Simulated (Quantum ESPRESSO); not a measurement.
## CdF2: band-structure run

- system: CdF2 (Fm-3m, 3 atoms in the cell)
- method: Kohn-Sham DFT of a periodic cell, r2SCAN, SG15 PBE 1.2, no spin polarisation (Quantum ESPRESSO 7.5)

The structure derives from an entry of the Crystallography Open Database.

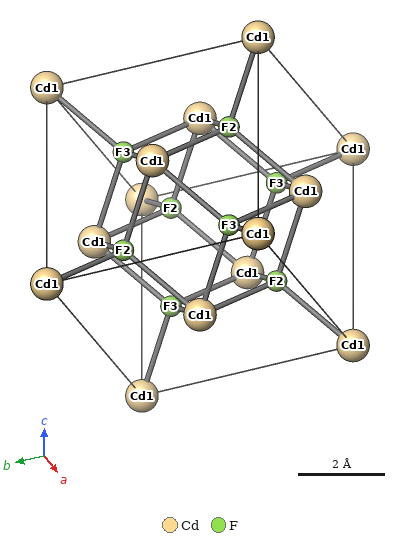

Figure 1. The structure (ball-and-stick view of the cell 4 times as large as that of the calculation, set on its symmetry axes, seen at an oblique angle; atoms are numbered from 1 in the order of the input). An atom can appear more than once, as a periodic image.

**Input**
```
&CONTROL
  calculation = 'scf'
  prefix = 'pwscf'
  outdir = './tmp'
  pseudo_dir = './pseudo'
  tprnfor = .true.
  tstress = .true.
  disk_io = 'low'
/
&SYSTEM
  ibrav = 0
  nat = 3
  ntyp = 2
  ecutwfc = 88
  nbnd = 25
  input_dft = 'r2scan'
  occupations = 'smearing'
  smearing = 'fd'
  degauss = 0.00367493
  nosym = .true.
/
&ELECTRONS
  conv_thr = 1d-08
  electron_maxstep = 120
  mixing_beta = 0.5
/
ATOMIC_SPECIES
Cd   112.4140 Cd_ONCV_PBE-1.2.upf
F     18.9984 F_ONCV_PBE-1.2.upf
CELL_PARAMETERS angstrom
   0.0000000000    2.6940000000    2.6940000000
   2.6940000000    0.0000000000    2.6940000000
   2.6940000000    2.6940000000    0.0000000000
ATOMIC_POSITIONS crystal
Cd     0.0000000000    0.0000000000    0.0000000000
F      0.7500000000    0.7500000000    0.7500000000
F      0.2500000000    0.2500000000    0.2500000000
K_POINTS automatic
7 7 7 0 0 0
```

**File bands.in**
```
&CONTROL
  calculation = 'bands'
  prefix = 'pwscf'
  outdir = './tmp'
  pseudo_dir = './pseudo'
  disk_io = 'low'
  verbosity = 'high'
/
&SYSTEM
  ibrav = 0
  nat = 3
  ntyp = 2
  ecutwfc = 88
  nbnd = 25
  input_dft = 'r2scan'
  occupations = 'smearing'
  smearing = 'fd'
  degauss = 0.00367493
  nosym = .true.
/
&ELECTRONS
  conv_thr = 1d-08
  electron_maxstep = 120
  mixing_beta = 0.5
  diago_full_acc = .true.
  startingwfc = 'random'
/
ATOMIC_SPECIES
Cd   112.4140 Cd_ONCV_PBE-1.2.upf
F     18.9984 F_ONCV_PBE-1.2.upf
CELL_PARAMETERS angstrom
   0.0000000000    2.6940000000    2.6940000000
   2.6940000000    0.0000000000    2.6940000000
   2.6940000000    2.6940000000    0.0000000000
ATOMIC_POSITIONS crystal
Cd     0.0000000000    0.0000000000    0.0000000000
F      0.7500000000    0.7500000000    0.7500000000
F      0.2500000000    0.2500000000    0.2500000000
K_POINTS crystal
60
 0.0000000000  0.0000000000  0.0000000000 1
 0.0625000000  0.0000000000  0.0625000000 1
 0.1250000000  0.0000000000  0.1250000000 1
 0.1875000000  0.0000000000  0.1875000000 1
 0.2500000000  0.0000000000  0.2500000000 1
 0.3125000000  0.0000000000  0.3125000000 1
 0.3750000000  0.0000000000  0.3750000000 1
 0.4375000000  0.0000000000  0.4375000000 1
 0.5000000000  0.0000000000  0.5000000000 1
 0.5000000000  0.0625000000  0.5625000000 1
 0.5000000000  0.1250000000  0.6250000000 1
 0.5000000000  0.1875000000  0.6875000000 1
 0.5000000000  0.2500000000  0.7500000000 1
 0.4375000000  0.3125000000  0.7500000000 1
 0.3750000000  0.3750000000  0.7500000000 1
 0.3375000000  0.3375000000  0.6750000000 1
 0.3000000000  0.3000000000  0.6000000000 1
 0.2625000000  0.2625000000  0.5250000000 1
 0.2250000000  0.2250000000  0.4500000000 1
 0.1875000000  0.1875000000  0.3750000000 1
 0.1500000000  0.1500000000  0.3000000000 1
 0.1125000000  0.1125000000  0.2250000000 1
 0.0750000000  0.0750000000  0.1500000000 1
 0.0375000000  0.0375000000  0.0750000000 1
 0.0000000000  0.0000000000  0.0000000000 1
 0.0625000000  0.0625000000  0.0625000000 1
 0.1250000000  0.1250000000  0.1250000000 1
 0.1875000000  0.1875000000  0.1875000000 1
 0.2500000000  0.2500000000  0.2500000000 1
 0.3125000000  0.3125000000  0.3125000000 1
 0.3750000000  0.3750000000  0.3750000000 1
 0.4375000000  0.4375000000  0.4375000000 1
 0.5000000000  0.5000000000  0.5000000000 1
 0.5250000000  0.4500000000  0.5250000000 1
 0.5500000000  0.4000000000  0.5500000000 1
 0.5750000000  0.3500000000  0.5750000000 1
 0.6000000000  0.3000000000  0.6000000000 1
 0.6250000000  0.2500000000  0.6250000000 1
 0.5833333333  0.2500000000  0.6666666667 1
 0.5416666667  0.2500000000  0.7083333333 1
 0.5000000000  0.2500000000  0.7500000000 1
 0.5000000000  0.2857142857  0.7142857143 1
 0.5000000000  0.3214285714  0.6785714286 1
 0.5000000000  0.3571428571  0.6428571429 1
 0.5000000000  0.3928571429  0.6071428571 1
 0.5000000000  0.4285714286  0.5714285714 1
 0.5000000000  0.4642857143  0.5357142857 1
 0.5000000000  0.5000000000  0.5000000000 1
 0.4821428571  0.4821428571  0.5357142857 1
 0.4642857143  0.4642857143  0.5714285714 1
 0.4464285714  0.4464285714  0.6071428571 1
 0.4285714286  0.4285714286  0.6428571429 1
 0.4107142857  0.4107142857  0.6785714286 1
 0.3928571429  0.3928571429  0.7142857143 1
 0.3750000000  0.3750000000  0.7500000000 1
 0.6250000000  0.2500000000  0.6250000000 1
 0.5937500000  0.1875000000  0.5937500000 1
 0.5625000000  0.1250000000  0.5625000000 1
 0.5312500000  0.0625000000  0.5312500000 1
 0.5000000000  0.0000000000  0.5000000000 1
```

Launch command:
```bash
OMP_NUM_THREADS=1 mpirun -n 2 pw.x -nk 2 -in pw.in > pw.out
OMP_NUM_THREADS=1 mpirun -n 2 pw.x -nk 2 -in bands.in > bands.out
```

**The program's output**
```
This program is part of the open-source Quantum ESPRESSO suite
     for quantum simulation of materials; please cite
         "P. Giannozzi et al., J. Phys.:Condens. Matter 21 395502 (2009);
         "P. Giannozzi et al., J. Phys.:Condens. Matter 29 465901 (2017);
         "P. Giannozzi et al., J. Chem. Phys. 152 154105 (2020);
          URL
     in publications or presentations arising from this work. More details at

     IMPORTANT: XC functional enforced from input :
     Exchange-correlation= R2SCAN
                           (   0   0   0   0   0 497 498)
     Any further DFT definition will be discarded
     Please, verify this is what you really want

     K-points division:     npool     =       2
     Subspace diagonalization in iterative solution of the eigenvalue problem:
     a serial algorithm will be used

     G-vector sticks info
     --------------------
     sticks:   dense  smooth     PW     G-vecs:    dense   smooth      PW
     Sum        1261    1261    379                29603    29603    4909

     Using Slab Decomposition

     bravais-lattice index     =            0
     lattice parameter (alat)  =       7.1997  a.u.
     unit-cell volume          =     263.8878 (a.u.)^3
     number of atoms/cell      =            3
     number of atomic types    =            2
     number of electrons       =        34.00
     number of Kohn-Sham states=           25
     kinetic-energy cutoff     =      88.0000  Ry
     charge density cutoff     =     352.0000  Ry
     scf convergence threshold =      1.0E-08
     mixing beta               =       0.5000
     number of iterations used =            8  plain     mixing
     Exchange-correlation= R2SCAN
                           (   0   0   0   0   0 497 498)

     celldm(1)=   7.199651  celldm(2)=   0.000000  celldm(3)=   0.000000
     celldm(4)=   0.000000  celldm(5)=   0.000000  celldm(6)=   0.000000

     crystal axes: (cart. coord. in units of alat)
               a(1) = (   0.000000   0.707107   0.707107 )
               a(2) = (   0.707107   0.000000   0.707107 )
               a(3) = (   0.707107   0.707107   0.000000 )

     reciprocal axes: (cart. coord. in units 2 pi/alat)
               b(1) = ( -0.707107  0.707107  0.707107 )
               b(2) = (  0.707107 -0.707107  0.707107 )
               b(3) = (  0.707107  0.707107 -0.707107 )

     PseudoPot. # 1 for Cd read from file:
     Cd_ONCV_PBE-1.2.upf
     Pseudo is Norm-conserving, Zval = 20.0
     Generated using ONCVPSP code by D. R. Hamann
     Using radial grid of  602 points,  6 beta functions with:
                l(1) =   0
                l(2) =   0
                l(3) =   1
                l(4) =   1
                l(5) =   2
                l(6) =   2

     PseudoPot. # 2 for F  read from file:
     F_ONCV_PBE-1.2.upf
     Pseudo is Norm-conserving, Zval =  7.0
     Generated using ONCVPSP code by D. R. Hamann
     Using radial grid of  602 points,  4 beta functions with:
                l(1) =   0
                l(2) =   0
                l(3) =   1
                l(4) =   1

     atomic species   valence    mass     pseudopotential
     Cd               20.00   112.41400     Cd( 1.00)
     F                 7.00    18.99840     F ( 1.00)

     No symmetry found

   Cartesian axes

     site n.     atom                  positions (alat units)
         1        Cd     tau(   1) = (   0.0000000   0.0000000   0.0000000  )
         2        F      tau(   2) = (   1.0606602   1.0606602   1.0606602  )
         3        F      tau(   3) = (   0.3535534   0.3535534   0.3535534  )

     number of k points=   172  Fermi-Dirac smearing, width (Ry)=  0.0037

     Number of k-points >= 100: set verbosity='high' to print them.

     Dense  grid:    29603 G-vectors     FFT dimensions: (  45,  45,  45)

     WARNING: libxc functional with ID  497 depends
      on external parameters: check the user_guide of
      QE if you need to modify them or to check their
      default values.

     WARNING: libxc functional with ID  498 depends
      on external parameters: check the user_guide of
      QE if you need to modify them or to check their
      default values.

     Initial potential from superposition of free atoms

     starting charge      33.9649, renormalised to      34.0000
     Starting wfcs are random

     Self-consistent Calculation

     iteration #  1     ecut=    88.00 Ry     beta= 0.50
     Davidson diagonalization with overlap
     ethr =  1.00E-02,  avg # of iterations =  8.5

     total energy              =    -406.52253908 Ry
     estimated scf accuracy    <      52.14703069 Ry

     iteration #  2     ecut=    88.00 Ry     beta= 0.50
     Davidson diagonalization with overlap
     ethr =  1.00E-02,  avg # of iterations =  1.0

     total energy              =    -406.64507944 Ry
     estimated scf accuracy    <      10.58360534 Ry

     iteration #  3     ecut=    88.00 Ry     beta= 0.50
     Davidson diagonalization with overlap
     ethr =  1.00E-02,  avg # of iterations =  1.0

     total energy              =    -406.65415025 Ry
     estimated scf accuracy    <       0.49774232 Ry

     iteration #  4     ecut=    88.00 Ry     beta= 0.50
     Davidson diagonalization with overlap
     ethr =  1.46E-03,  avg # of iterations =  1.0

     total energy              =    -406.65667001 Ry
     estimated scf accuracy    <       0.00073044 Ry

     iteration #  5     ecut=    88.00 Ry     beta= 0.50
     Davidson diagonalization with overlap
     ethr =  2.15E-06,  avg # of iterations =  6.9

     total energy              =    -406.65671144 Ry
     estimated scf accuracy    <       0.00018347 Ry

     iteration #  6     ecut=    88.00 Ry     beta= 0.50
     Davidson diagonalization with overlap
     ethr =  5.40E-07,  avg # of iterations =  1.0

     total energy              =    -406.65671333 Ry
     estimated scf accuracy    <       0.00003977 Ry

     iteration #  7     ecut=    88.00 Ry     beta= 0.50
     Davidson diagonalization with overlap
     ethr =  1.17E-07,  avg # of iterations =  1.0

     total energy              =    -406.65671343 Ry
     estimated scf accuracy    <       0.00000337 Ry

     iteration #  8     ecut=    88.00 Ry     beta= 0.50
     Davidson diagonalization with overlap
     ethr =  9.92E-09,  avg # of iterations =  1.0

     total energy              =    -406.65671352 Ry
     estimated scf accuracy    <       0.00000040 Ry

     iteration #  9     ecut=    88.00 Ry     beta= 0.50
     Davidson diagonalization with overlap
     ethr =  1.17E-09,  avg # of iterations =  1.0

     total energy              =    -406.65671352 Ry
     estimated scf accuracy    <       0.00000010 Ry

     iteration # 10     ecut=    88.00 Ry     beta= 0.50
     Davidson diagonalization with overlap
     ethr =  3.09E-10,  avg # of iterations =  1.0

     total energy              =    -406.65671352 Ry
     estimated scf accuracy    <       0.00000001 Ry

     iteration # 11     ecut=    88.00 Ry     beta= 0.50
     Davidson diagonalization with overlap
     ethr =  3.52E-11,  avg # of iterations =  1.0

     End of self-consistent calculation

     Number of k-points >= 100: set verbosity='high' to print the bands.

     the Fermi energy is     8.4083 ev

!    total energy              =    -406.65671352 Ry
     estimated scf accuracy    <          5.3E-10 Ry
     smearing contrib. (-TS)   =      -0.00000000 Ry
     internal energy E=F+TS    =    -406.65671352 Ry

     The total energy is F=E-TS. E is the sum of the following terms:
     one-electron contribution =    -190.41559100 Ry
     hartree contribution      =     109.16320659 Ry
     xc contribution           =     -46.56100970 Ry
     ewald contribution        =    -278.84331940 Ry

     convergence has been achieved in  11 iterations

     Forces acting on atoms (cartesian axes, Ry/au):

     atom    1 type  1   force =    -0.00000001   -0.00000000    0.00000001
     atom    2 type  2   force =     0.00000000    0.00000000   -0.00000001
     atom    3 type  2   force =     0.00000000    0.00000000   -0.00000000

     Total force =     0.000000     Total SCF correction =     0.000000
     SCF correction compared to forces is large: reduce conv_thr to get better values

     Computing stress (Cartesian axis) and pressure

          total   stress  (Ry/bohr**3)                   (kbar)     P=      -10.17
  -0.00006914  -0.00000000   0.00000000          -10.17       -0.00        0.00
  -0.00000000  -0.00006914   0.00000000           -0.00      -10.17        0.00
   0.00000000   0.00000000  -0.00006914            0.00        0.00      -10.17

=------------------------------------------------------------------------------=
   JOB DONE.
=------------------------------------------------------------------------------=
```

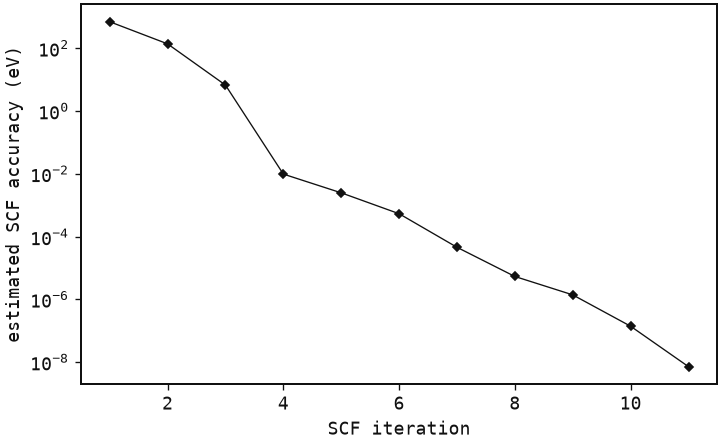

Figure 2. Convergence of the self-consistent field: estimated SCF accuracy against the iteration. The field takes 11 iterations in all.

**Results in brief**

| quantity | value |
| --- | --- |
| outcome | converged |
| space group (tolerance 0.01 Å) | Fm-3m (225) |
| electrons treated | 34 |
| free energy | −5532.8465 eV |
| Fermi energy | 8.408 eV |
| gap on the k-point mesh | 3.71 eV |
| gap on the band path | 3.65 eV |
| pressure | −1.02 GPa |
| largest force (length of the vector) | under 0.001 eV/Å |
| hardware | 2 threads of Intel Xeon (Granite Rapids), 192 GiB of memory available, shared host |
| wall time | 7.3 min (CPU time 14 min) |
| peak memory | 0.42 GiB |

**Notes**

Further notes kept with the run: potentials made for another functional. Notes on the run: SCF correction compared to forces is large. Points of doubt noted for this run: potentials made for another functional.
